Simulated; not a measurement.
## Br_N in AlN (P6_3mc), charge 0

Wanted: the geometry of Br_N at charge 0 in AlN (P6_3mc), and the states that it brings. We take a cell of 72 host atoms with 1 N taken out and 1 Br put in.

Method: plane-wave PAW DFT, r2SCAN; relaxation and single points of a defect supercell.

## 1. The starting structure

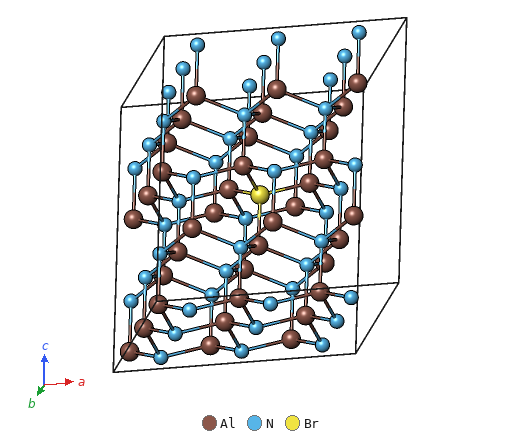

Start, viewed from a free direction; aluminium brown, nitrogen blue, bromine yellow. Some periodic images of atoms are drawn too.

The cell holds 72 atoms: 36 Al, 35 N and 1 Br. Cell: a = 9.320 Å, b = 9.320 Å, c = 9.956 Å, α = 90.0°, β = 90.0°, γ = 120.0°. It derives from AlN (space group P6_3mc). Nearest the centre at fractional (0.556, 0.444, 0.440): Br35 at 0.00 Å, Al26 at 1.89 Å, Al58 at 1.89 Å, Al34 at 1.89 Å, Al33 at 1.90 Å, N28 at 3.07 Å, N32 at 3.07 Å, N60 at 3.07 Å.

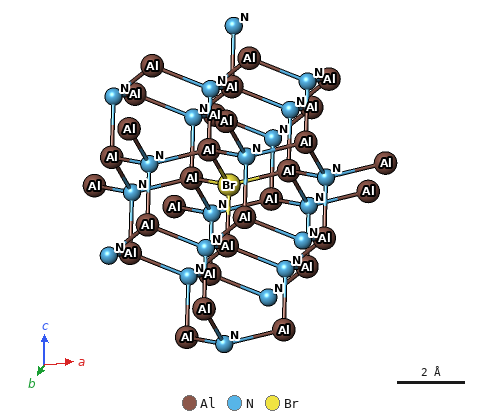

The atoms within 5 Å of the centre.

Coordinates:

```xyz
72
Lattice="9.3196 0.0000 0.0000 -4.6598 8.0710 0.0000 0.0000 0.0000 9.9565" Properties=species:S:1:pos:R:3 pbc="T T T"
Al    1.5533    0.8968    2.4852
Al    0.0000    1.7936    4.9743
N     1.5533    0.8968    4.3848
N     0.0000    1.7936    1.8957
Al    1.5533    0.8968    7.4634
Al    0.0000    1.7936    9.9525
N     1.5533    0.8968    9.3631
N     0.0000    1.7936    6.8739
Al    0.0000    3.5871    2.4852
Al   -1.5533    4.4839    4.9743
N     0.0000    3.5871    4.3848
N    -1.5533    4.4839    1.8957
Al    0.0000    3.5871    7.4634
Al   -1.5533    4.4839    9.9525
N     0.0000    3.5871    9.3631
N    -1.5533    4.4839    6.8739
Al   -1.5533    6.2774    2.4852
Al   -3.1065    7.1742    4.9743
N    -1.5533    6.2774    4.3848
N    -3.1065    7.1742    1.8957
Al   -1.5533    6.2774    7.4634
Al   -3.1065    7.1742    9.9525
N    -1.5533    6.2774    9.3631
N    -3.1065    7.1742    6.8739
Al    4.6598    0.8968    2.4852
Al    3.1065    1.7936    4.9743
N     4.6598    0.8968    4.3848
N     3.1065    1.7936    1.8957
Al    4.6598    0.8968    7.4634
Al    3.1065    1.7936    9.9525
N     4.6598    0.8968    9.3631
N     3.1065    1.7936    6.8739
Al    3.1065    3.5871    2.4852
Al    1.5533    4.4839    4.9743
Br    3.1065    3.5871    4.3848
N     1.5533    4.4839    1.8957
Al    3.1065    3.5871    7.4634
Al    1.5533    4.4839    9.9525
N     3.1065    3.5871    9.3631
N     1.5533    4.4839    6.8739
Al    1.5533    6.2774    2.4852
Al    0.0000    7.1742    4.9743
N     1.5533    6.2774    4.3848
N     0.0000    7.1742    1.8957
Al    1.5533    6.2774    7.4634
Al    0.0000    7.1742    9.9525
N     1.5533    6.2774    9.3631
N     0.0000    7.1742    6.8739
Al    7.7663    0.8968    2.4852
Al    6.2130    1.7936    4.9743
N     7.7663    0.8968    4.3848
N     6.2130    1.7936    1.8957
Al    7.7663    0.8968    7.4634
Al    6.2130    1.7936    9.9525
N     7.7663    0.8968    9.3631
N     6.2130    1.7936    6.8739
Al    6.2130    3.5871    2.4852
Al    4.6598    4.4839    4.9743
N     6.2130    3.5871    4.3848
N     4.6598    4.4839    1.8957
Al    6.2130    3.5871    7.4634
Al    4.6598    4.4839    9.9525
N     6.2130    3.5871    9.3631
N     4.6598    4.4839    6.8739
Al    4.6598    6.2774    2.4852
Al    3.1065    7.1742    4.9743
N     4.6598    6.2774    4.3848
N     3.1065    7.1742    1.8957
Al    4.6598    6.2774    7.4634
Al    3.1065    7.1742    9.9525
N     4.6598    6.2774    9.3631
N     3.1065    7.1742    6.8739
```

The host's dielectric constants go in as inputs: (4.49, 4.49, 4.72) for the electrons alone, (8.15, 8.15, 9.65) with the ions, computed on the host (DFPT, PBEsol, on the r2SCAN cell), and a cell off the functional's own equilibrium shifts the ionic part.

The cell's shortest repeat is 9.3 Å.

## 2. Geometry, r2SCAN

Random displacements of about 0.05 Å break the site symmetry at the start, so that the relaxation can reach a distorted minimum if there is one. Forces are taken at one point at (¼, ¼, ¼).

File q0.relax/input.yaml:

```yaml
crystal:
  lattice:
    - [3.10652185, 3.0e-08, 0.0]
    - [-1.55326095, 2.69032682, 0.0]
    - [0.0, 0.0, 4.97823886]
  atoms:
    - { symbol: Al, position: [0.66666667, 0.33333333, 0.49920333] }
    - { symbol: Al, position: [0.33333333, 0.66666667, 0.99920333] }
    - { symbol: "N", position: [0.66666667, 0.33333333, 0.88079667] }
    - { symbol: "N", position: [0.33333333, 0.66666667, 0.38079667] }
  supercell: [3, 3, 2]
  defects: [{ substitution: { at: 34, symbol: Br } }]
basis:
  ecutwfc: 500
  xc_grid: 2
hamiltonian:
  xc: r2scan
  pseudopotentials: { kind: paw, paw: { folder: soft_1 } }
kpoints:
  mp_grid: { grid: [1, 1, 1], shift: [0.25, 0.25, 0.25] }
scf:
  occupations: { method: fixed }
  max_iter: 80
output:
  forces: true
  charged_corrections: { epsilon: [4.49, 4.49, 4.72], static_epsilon: [8.15, 8.15, 9.65] }
relax:
  f_tol: 0.02
  max_steps: 80
  random_displacement: { amplitude: 0.05, seed: 6616 }
checkpoint:
  write: "../q0.relax.run"
  compress: false
  write_wavefunctions: true
  write_every: 100000
```

Command:

```sh
$ dft run input.yaml --threads 4 --pin off --max-ram 7536MiB --backend cpu --events-out ev --progress --plain --runs-dir out
```

Numbers of over 12 decimals in the logs are rounded to 6 here.

What it wrote:

```text
[... repeated set-up lines and file paths are left out, and long positions are rounded to six places ...]
Engine: dft, aarch64-unknown-linux-gnu
Pseudopotentials: kind: paw
Pseudopotential: Al, paw, valence charge 3, recommended cutoff 500 eV (meta_gga), soft_1/Al.paw
Pseudopotential: N, paw, valence charge 5, recommended cutoff 500 eV (meta_gga), soft_1/N.paw
Pseudopotential: Br, paw, valence charge 7, recommended cutoff 500 eV (meta_gga), soft_1/Br.paw
Functional definition: r2SCAN
  parameter k0 = 0.174
  parameter k1 = 0.065
  parameter a1 = 4.9479
  exchange = r2scan_x(k0 = k0, k1 = k1, a1 = a1)
  correlation = r2scan_c
Crystal: 72 atoms, lattice volume = 748.907 Å³
Basis set: ecut = 500 eV, 18913 PW (Γ), exchange–correlation on 144×144×150 points (8 copies of the dense FFT grid, shifted against one another)
Bands: 217, of which v1, the nominal top of the filled ones, is band 145 counted from 1 (144 counted from 0)
Symmetry: 1 space group operations
k-points: 1
Non-local potential: Al, projectors of the file, l = 0: 2, l = 1: 2, l = 2: 1
Non-local potential: N, projectors of the file, l = 0: 2, l = 1: 2, l = 2: 1
Non-local potential: Br, projectors of the file, l = 0: 2, l = 1: 2, l = 2: 2
PAW form: soft (Blöchl's): semilocal exchange-correlation on the pseudo side does not see the compensation charge
PAW frozen core: Al, regenerated for the run's functional (the file was generated under x = pbe(κ = 0.804, μ = 0.219515), c = pbe(β = 0.066725))
PAW frozen core: N, regenerated for the run's functional (the file was generated under x = pbe(κ = 0.804, μ = 0.219515), c = pbe(β = 0.066725))
PAW frozen core: Br, regenerated for the run's functional (the file was generated under x = pbe(κ = 0.804, μ = 0.219515), c = pbe(β = 0.066725))
PAW one-centre angular grid: Al, 302 points (default); XC on 160 Gauss nodes
PAW one-centre angular grid: N, 302 points (default); XC on 160 Gauss nodes
PAW one-centre angular grid: Br, 302 points (default); XC on 160 Gauss nodes
Initial density: superposition of atomic densities (chi_scale 0.1, normalization cell, long waves kept (reshape's long-wave potential 0.03 eV rms))
Initial wavefunctions: pseudopotential atomic-orbital guess
Functional: x = r2scan, c = r2scan; τ floored in thin density (d = 2e-4 eV/Å³)
SCF iter   1: F=—  HF=-35849.753217 eV  |F-HF|=—  |Δ(HF+E_count)|=         —  Δρ=1.36e-1  dr2=1.81e2  dr2_τ=1.97e1  ethr=3.10e-3  ⟨swp⟩=4.0  Hψ=748  notcnv=0  defer=66
preconditioner: auto → Resta (q_TF=auto, 2.329 Å⁻¹)  ε∞=3.3  [insulator: Δε(μ)=0.189 eV  Ē_g=15.180 eV  n_scr=156 (ndim 8)  ℏωp=23.0 eV  f_vac=0.000  ε∞_Penn≈3.3]
SCF iter   2: F=—  HF=-35807.886174 eV  |F-HF|=—  |Δ(HF+E_count)|=    4.19e1  Δρ=4.77e-2  dr2=1.13e1  dr2_τ=4.14e0  ethr=3.10e-3  ⟨swp⟩=4.0  Hψ=381  notcnv=0  defer=69
SCF iter   3: F=—  HF=-35811.373379 eV  |F-HF|=—  |Δ(HF+E_count)|=    3.49e0  Δρ=2.57e-2  dr2=3.34e0  dr2_τ=1.56e-1  ethr=3.10e-3  ⟨swp⟩=3.0  Hψ=374  notcnv=0  defer=68
SCF iter   4: F=—  HF=-35812.020594 eV  |F-HF|=—  |Δ(HF+E_count)|=   6.47e-1  Δρ=1.08e-2  dr2=1.56e0  dr2_τ=4.53e-2  ethr=1.15e-3  ⟨swp⟩=3.0  Hψ=375  notcnv=0  defer=70
SCF iter   5: F=—  HF=-35811.782939 eV  |F-HF|=—  |Δ(HF+E_count)|=   2.38e-1  Δρ=5.01e-3  dr2=3.17e-1  dr2_τ=3.05e-3  ethr=5.39e-4  ⟨swp⟩=3.0  Hψ=262  notcnv=0  defer=70
SCF iter   6: F=—  HF=-35811.783342 eV  |F-HF|=—  |Δ(HF+E_count)|=   4.03e-4  Δρ=5.03e-3  dr2=3.32e-1  dr2_τ=3.74e-3  ethr=1.09e-4  ⟨swp⟩=3.0  Hψ=298  notcnv=0  defer=70
SCF iter   7: F=—  HF=-35811.768413 eV  |F-HF|=—  |Δ(HF+E_count)|=   1.49e-2  Δρ=2.69e-3  dr2=9.17e-2  dr2_τ=2.04e-4  ethr=1.09e-4  ⟨swp⟩=2.0  Hψ=152  notcnv=0  defer=70
SCF iter   8: F=—  HF=-35811.765812 eV  |F-HF|=—  |Δ(HF+E_count)|=   2.60e-3  Δρ=7.12e-4  dr2=6.88e-3  dr2_τ=3.56e-5  ethr=3.16e-5  ⟨swp⟩=2.0  Hψ=151  notcnv=0  defer=70
SCF iter   9: F=—  HF=-35811.765266 eV  |F-HF|=—  |Δ(HF+E_count)|=   5.46e-4  Δρ=3.44e-4  dr2=1.42e-3  dr2_τ=2.81e-5  ethr=2.37e-6  ⟨swp⟩=2.0  Hψ=328  notcnv=0  defer=70
SCF iter  10: F=—  HF=-35811.765229 eV  |F-HF|=—  |Δ(HF+E_count)|=   3.61e-5  Δρ=9.55e-5  dr2=7.65e-5  dr2_τ=1.16e-6  ethr=4.89e-7  ⟨swp⟩=2.0  Hψ=150  notcnv=0  defer=70
SCF iter  11: F=-35811.765227 eV  HF=-35811.765230 eV  |F-HF|=2.83e-6  |Δ(HF+E_count)|=   1.73e-7  Δρ=2.67e-5  dr2=6.11e-6  dr2_τ=6.00e-7  ethr=3.45e-9  ⟨swp⟩=3.0  Hψ=769  notcnv=0
SCF 1 converged in 11 iterations: F = -35811.765227 eV  dr2 = 6.11e-6
  greatest PAW one-centre occupation: 0.958 electrons in one spin orbital (limit 2), on the Br atom at site 34 (counted from 0), in its partial waves of l = 0
relax step   1: F+E_penalty+E_count = -35811.76522681 eV  Δ(F+E_penalty+E_count) = +0.000e0 eV  max|allowed force component| = 1.482e1 eV/Å  Δτ_max = 0.0000 Å  (11 SCF iters, dr2 threshold 1.00e-5 eV, accepted)
[... the SCF cycles and remarks between the steps are left out from here to the last step ...]
relax step   2: F+E_penalty+E_count = -35819.43665144 eV  Δ(F+E_penalty+E_count) = -7.671e0 eV  max|allowed force component| = 4.988e0 eV/Å  Δτ_max = 0.1949 Å  (6 SCF iters, dr2 threshold 1.00e-4 eV, accepted)
relax step   3: F+E_penalty+E_count = -35822.41784113 eV  Δ(F+E_penalty+E_count) = -2.981e0 eV  max|allowed force component| = 1.764e0 eV/Å  Δτ_max = 0.1959 Å  (7 SCF iters, dr2 threshold 1.00e-4 eV, accepted)
relax step   4: F+E_penalty+E_count = -35822.86251206 eV  Δ(F+E_penalty+E_count) = -4.447e-1 eV  max|allowed force component| = 1.054e0 eV/Å  Δτ_max = 0.2000 Å  (7 SCF iters, dr2 threshold 1.00e-4 eV, accepted)
relax step   5: F+E_penalty+E_count = -35823.13640409 eV  Δ(F+E_penalty+E_count) = -2.739e-1 eV  max|allowed force component| = 9.509e-1 eV/Å  Δτ_max = 0.0826 Å  (7 SCF iters, dr2 threshold 1.00e-4 eV, accepted)
relax step   6: F+E_penalty+E_count = -35823.64467081 eV  Δ(F+E_penalty+E_count) = -5.083e-1 eV  max|allowed force component| = 1.264e0 eV/Å  Δτ_max = 0.1902 Å  (7 SCF iters, dr2 threshold 1.00e-4 eV, accepted)
relax step   7: F+E_penalty+E_count = -35823.95267081 eV  Δ(F+E_penalty+E_count) = -3.080e-1 eV  max|allowed force component| = 1.100e0 eV/Å  Δτ_max = 0.1063 Å  (7 SCF iters, dr2 threshold 1.00e-4 eV, accepted)
relax step   8: F+E_penalty+E_count = -35824.20674912 eV  Δ(F+E_penalty+E_count) = -2.541e-1 eV  max|allowed force component| = 9.058e-1 eV/Å  Δτ_max = 0.1053 Å  (10 SCF iters, dr2 threshold 1.00e-4 eV, accepted)
relax step   9: F+E_penalty+E_count = -35823.59544943 eV  Δ(F+E_penalty+E_count) = +6.113e-1 eV  max|allowed force component| = 2.480e0 eV/Å  Δτ_max = 0.1858 Å  (8 SCF iters, dr2 threshold 1.00e-4 eV, rejected (line search))
relax step  10: F+E_penalty+E_count = -35824.37157804 eV  Δ(F+E_penalty+E_count) = -1.648e-1 eV  max|allowed force component| = 5.614e-1 eV/Å  Δτ_max = 0.0690 Å  (12 SCF iters, accepted)
relax step  11: F+E_penalty+E_count = -35824.54810969 eV  Δ(F+E_penalty+E_count) = -1.765e-1 eV  max|allowed force component| = 1.204e0 eV/Å  Δτ_max = 0.0711 Å  (7 SCF iters, dr2 threshold 1.00e-4 eV, accepted)
relax step  12: F+E_penalty+E_count = -35824.16255074 eV  Δ(F+E_penalty+E_count) = +3.856e-1 eV  max|allowed force component| = 3.968e0 eV/Å  Δτ_max = 0.1463 Å  (6 SCF iters, dr2 threshold 1.00e-4 eV, rejected (line search))
relax step  13: F+E_penalty+E_count = -35824.85678993 eV  Δ(F+E_penalty+E_count) = -3.087e-1 eV  max|allowed force component| = 5.930e-1 eV/Å  Δτ_max = 0.0709 Å  (8 SCF iters, accepted)
relax step  14: F+E_penalty+E_count = -35824.89116572 eV  Δ(F+E_penalty+E_count) = -3.438e-2 eV  max|allowed force component| = 7.696e-1 eV/Å  Δτ_max = 0.0725 Å  (5 SCF iters, dr2 threshold 8.53e-5 eV, accepted)
relax step  15: F+E_penalty+E_count = -35824.93347269 eV  Δ(F+E_penalty+E_count) = -4.231e-2 eV  max|allowed force component| = 1.144e-1 eV/Å  Δτ_max = 0.0235 Å  (4 SCF iters, dr2 threshold 1.00e-4 eV, accepted)
relax step  16: F+E_penalty+E_count = -35824.93673008 eV  Δ(F+E_penalty+E_count) = -3.257e-3 eV  max|allowed force component| = 6.158e-2 eV/Å  Δτ_max = 0.0073 Å  (5 SCF iters, dr2 threshold 8.18e-7 eV, accepted)
relax step  17: F+E_penalty+E_count = -35824.93229158 eV  Δ(F+E_penalty+E_count) = +4.438e-3 eV  max|allowed force component| = 1.280e-1 eV/Å  Δτ_max = 0.0246 Å  (6 SCF iters, rejected (line search))
relax step  18: F+E_penalty+E_count = -35824.93824176 eV  Δ(F+E_penalty+E_count) = -1.512e-3 eV  max|allowed force component| = 2.108e-2 eV/Å  Δτ_max = 0.0105 Å  (6 SCF iters, accepted)
SCF iter   1: F=—  HF=-35824.938860 eV  |F-HF|=—  |Δ(HF+E_count)|=         —  Δρ=6.29e-5  dr2=3.57e-5  dr2_τ=1.09e-4  ethr=1.89e-7  ⟨swp⟩=4.0  Hψ=422  notcnv=0  defer=70
SCF iter   2: F=—  HF=-35824.938339 eV  |F-HF|=—  |Δ(HF+E_count)|=   5.21e-4  Δρ=3.60e-5  dr2=1.02e-5  dr2_τ=2.48e-7  ethr=1.23e-8  ⟨swp⟩=2.0  Hψ=370  notcnv=0  defer=65
SCF iter   3: F=—  HF=-35824.938338 eV  |F-HF|=—  |Δ(HF+E_count)|=   1.54e-6  Δρ=1.18e-5  dr2=9.72e-7  dr2_τ=2.01e-7  ethr=3.52e-9  ⟨swp⟩=2.0  Hψ=297  notcnv=0  defer=65
SCF iter   4: F=-35824.938338 eV  HF=-35824.938338 eV  |F-HF|=1.46e-8  |Δ(HF+E_count)|=   7.76e-8  Δρ=3.36e-6  dr2=6.07e-8  dr2_τ=4.91e-9  ethr=3.45e-11  ⟨swp⟩=3.0  Hψ=807  notcnv=0
SCF 19 converged in 4 iterations: F = -35824.938338 eV  dr2 = 6.07e-8
relax step  19: F+E_penalty+E_count = -35824.93833775 eV  Δ(F+E_penalty+E_count) = -9.599e-5 eV  max|allowed force component| = 1.147e-2 eV/Å  Δτ_max = 0.0026 Å  (4 SCF iters, accepted)
NSCF: frozen V_eff on 1 k-points
the band table was solved once a step of the walk had ended and its energy, with any forces and stress, was formed, with the checks that follow a solve (1183 applications of the Hamiltonian). They found nothing against the state; [...]
iter 1 solved again at ethr=2.09e-11 eV; its pass at ethr=3.10e-3 eV (dr2=6.06e-8 eV) is discarded
SCF iter   1: F=—  HF=-35824.938338 eV  |F-HF|=—  |Δ(HF+E_count)|=         —  Δρ=3.36e-6  dr2=6.07e-8  dr2_τ=4.91e-9  ethr=2.09e-11  ⟨swp⟩=1.0  Hψ=604  notcnv=0
SCF iter   2: F=-35824.938338 eV  HF=-35824.938338 eV  |F-HF|=8.49e-9  |Δ(HF+E_count)|=   1.80e-8  Δρ=1.86e-6  dr2=1.85e-8  dr2_τ=8.43e-10  ethr=2.09e-11  ⟨swp⟩=3.0  Hψ=511  notcnv=0
SCF 20 converged in 2 iterations: F = -35824.938338 eV  dr2 = 1.85e-8
NSCF: frozen V_eff on 1 k-points
the band table was solved once a step of the walk had ended and its energy, with any forces and stress, was formed, with the checks that follow a solve (774 applications of the Hamiltonian). They found nothing against the state; [...]
SCF converged after 2 iterations
Free energy (F): -35824.938338 eV
Harris-Foulkes:  -35824.938338 eV  (|F-HF|=8.49e-9)
Internal energy: -35824.938338 eV  (E = F + TS)
E sigma→0 (E₀):  -35824.938338 eV
Fermi energy:    11.236645 eV
--- Per-component energies (eV) ---
  E_band       = 466.798675
  E_kinetic    = 5712.106227
  E_local      = -7474.279558  (includes V_loc(G=0)·N_el)
  E_nonlocal   = 1595.192603
  E_hartree    = 2786.650184
  E_xc         = -3602.136200
  E_vxc        = -4294.228147  (∫ρ·V_xc dr)
  E_paw        = -23989.502589  (= ΣΔE_a)
  E_vpaw       = -872.829981  (= ΣTr[D̂ρ^β])
  E_aug_tail   = 0.000295  (compensation charges beyond the density's cutoff)
  E_vtau       = 227.536709  (kinetic-family band-sum trace: ∫τ·v_τ [+ j·A + Jᵃ·Aᵃ] dr)
  E_ewald      = -10849.612446
  E_core_change = -3.356853  (= ΣΔE_core)
  E_smearing   = -0.000000  (= −TS)
  E_closure    = 0.000000  (closes the sum)
  Σ components = -35824.938338   (vs F -35824.938338, Δ=0.00e0)
--- Forces (eV/Å), atoms counted from 1 ---
  atom   1  Al     0.00172651    -0.00016164     0.00101307
  atom   2  Al     0.00165996     0.00140847    -0.00094330
  [... 23 atoms left out ...]
  atom  26  Al    -0.00044675     0.00602217     0.00256070
  [... 1 atom left out ...]
  atom  28  N     -0.00108588    -0.00087752    -0.00240439
  [... 3 atoms left out ...]
  atom  32  N      0.00047188     0.00052823     0.00131142
  atom  33  Al     0.00099511     0.00246523    -0.00509968
  atom  34  Al     0.00049495     0.00143147     0.00016546
  atom  35  Br    -0.00173009     0.00222891     0.00561346
  [... 4 atoms left out ...]
  atom  40  N      0.00105498    -0.00043395     0.00220402
  [... 17 atoms left out ...]
  atom  58  Al    -0.00715106     0.00040853     0.00755951
  [... 1 atom left out ...]
  atom  60  N      0.00033691    -0.00097396    -0.00047668
  [... 3 atoms left out ...]
  atom  64  N     -0.00261105    -0.00219166     0.00304724
  [... 8 atoms left out ...]
  max |Σ_I F_I| component: 6.06e-2 eV/Å
--- Band table (eV) ---
  k-point 0: bands = ["-9.7509", "-8.6065", "-8.4072", "-8.2077", [... 209 left out ...] "18.0425", "18.1001", "18.1692", "18.2296"]
--- Relaxed structure (19 steps of the walk, 16 accepted, 0 SCFs on fresh bases) ---
  F+E_penalty+E_count = -35824.93833775 eV   max|allowed force component| = 1.147e-2 eV/Å
  atoms:
    - { symbol: Al, position: [0.221525, 0.110687, 0.248711] }
    - { symbol: Al, position: [0.110851, 0.222549, 0.499007] }
    [... 23 atoms left out ...]
    - { symbol: Al, position: [0.424027, 0.173758, 0.514814] }
    [... 1 atom left out ...]
    - { symbol: N, position: [0.442368, 0.215583, 0.185990] }
    [... 3 atoms left out ...]
    - { symbol: N, position: [0.444306, 0.220099, 0.697199] }
    - { symbol: Al, position: [0.556226, 0.444134, 0.189878] }
    - { symbol: Al, position: [0.407014, 0.593262, 0.522379] }
    - { symbol: Br, position: [0.552554, 0.447819, 0.436052] }
    [... 4 atoms left out ...]
    - { symbol: N, position: [0.446822, 0.553274, 0.703943] }
    [... 17 atoms left out ...]
    - { symbol: Al, position: [0.826622, 0.576461, 0.514741] }
    [... 1 atom left out ...]
    - { symbol: N, position: [0.784697, 0.558032, 0.186064] }
    [... 3 atoms left out ...]
    - { symbol: N, position: [0.780159, 0.556080, 0.697106] }
    [... 8 atoms left out ...]
```

It took 3.5 min on 4 threads of Arm Neoverse V2, shared host; peak memory 1.6 GiB; 13 min of CPU time.

Step by step:

```tsv
step	energy less that of the first step (eV)	largest force component (eV/Å)
1	0.0000	14.8177
2	-7.6714	4.9883
3	-10.6526	1.7643
4	-11.0973	1.0536
5	-11.3712	0.9509
6	-11.8794	1.2640
7	-12.1874	1.0998
8	-12.4415	0.9058
9	-11.8302	2.4803
10	-12.6064	0.5614
11	-12.7829	1.2042
12	-12.3973	3.9680
13	-13.0916	0.5930
14	-13.1259	0.7696
15	-13.1682	0.1144
16	-13.1715	0.0616
17	-13.1671	0.1280
18	-13.1730	0.0211
19	-13.1731	0.0115
```

Relaxation steps 9, 12, 17 were tried and not accepted.

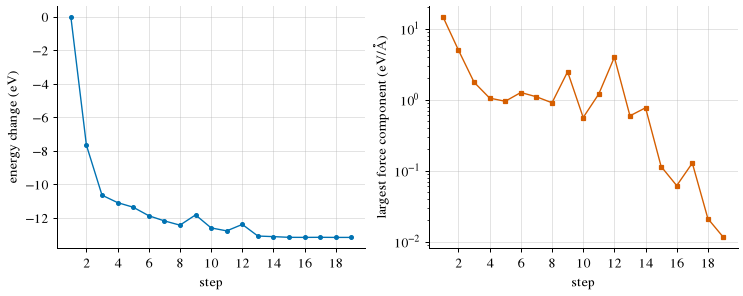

Energy and largest force along the relaxation.

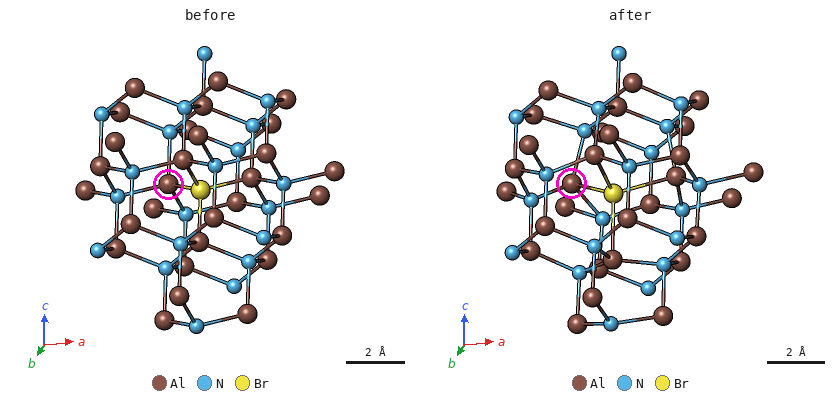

Before and after: the atoms that start within 5 Å of the centre. Al34, which moves most, is ringed if it is among them.

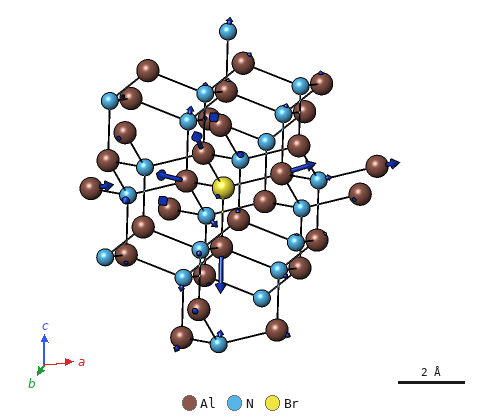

Displacements in the relaxation from the typed sites near the centre, exaggerated, the mean shift taken out; the longest in the cell stands for 0.65 Å.

The atoms that moved most (Å, from the sites as typed, ahead of the random displacement, the mean shift of all atoms taken out):

```tsv
atom	dx	dy	dz	length
Al34	-0.527	0.303	0.224	0.648
Al33	0.005	-0.004	-0.598	0.598
Al26	0.033	-0.392	0.148	0.421
Al58	0.356	0.168	0.148	0.420
Al42	-0.023	-0.224	0.064	0.235
Al10	0.182	0.133	0.063	0.234
N19	-0.136	0.082	-0.096	0.185
N11	0.009	-0.102	-0.100	0.143
```

The largest force component ends at 0.0115 eV/Å, within the tolerance of 0.02 eV/Å. The energy fell by 13.17 eV, counted from the randomly displaced start.

Neighbours of Br35 at the end:

```tsv
atom	distance (Å)
Al58	2.348
Al26	2.348
Al33	2.452
Al34	2.501
N43	3.053
N11	3.054
N36	3.102
N60	3.116
N28	3.117
N3	3.120
N67	3.123
N40	3.165
```

[end of part 1 of 2]

[Logs are printed without paths, hosts, clocks, repeated set-up lines and the standing remarks that a program may print on its own settings, such as how far it seeks lower states.]

[Hosts, paths, dates, database ids (printed as entryN), source tags and the programs' standing remarks are cut or masked in the printed files.]

[A defect's name tells the site on which it was built; relaxed atoms can leave that site.]

[For some hosts the program warned that the k-mesh of the response run may be too coarse for force constants and the static dielectric constant; such warnings are not shown here.]
